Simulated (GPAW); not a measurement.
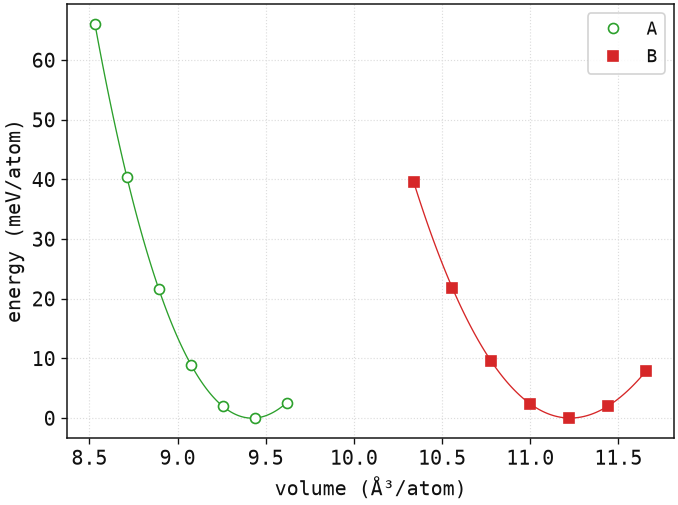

The figure compares two calculations of the energy against volume, each curve from its own zero. The first is for NiO, space group Fm-3m (No. 225).

The cell holds 2 atoms.

Method: PAW DFT in plane waves, on a grid or in atomic orbitals, collinear spins; energies at scaled volumes of the given cell, shape and fractions fixed, counted from the fit's minimum, third-order Birch-Murnaghan fit (GPAW 26.7.0). Level: r2SCAN, collinear spin.

- k mesh: 9×9×9
- occupations: Fermi–Dirac
- smearing width: 0.05 eV
- potentials: GPAW PAW data sets (gpaw data 1.2.1)
- wave cutoff: 800 eV
- program settings: basis pw

In the second, Ni is replaced by Mn on all its sites, which gives MnO in the same structure. The second calculation uses k mesh 8×8×8.

Which of A and B is the second calculation, and what did the change do?

B. The equilibrium volume rises from 9.42 to 11.23 Å³/atom (+19 %) and the bulk modulus falls from 210 to 161 GPa (−23 %).

For NiO, limits of the calculation: the fit and the printed pressures don't fully agree, or the minimum lies near the end of the range; nickel data set pressure off other codes.

For MnO, limits of the calculation: the fit and the printed pressures don't fully agree, or the minimum lies near the end of the range.

V0 and the bulk modulus come from third-order Birch–Murnaghan fits.

Run times: of two timed runs behind this (r2SCAN equation of state; inputs of 2 atoms), the shorter took 10 min of wall time and the longer 13 min, on one thread of Arm Neoverse V2. The hosts were shared with other jobs, which can slow a run.
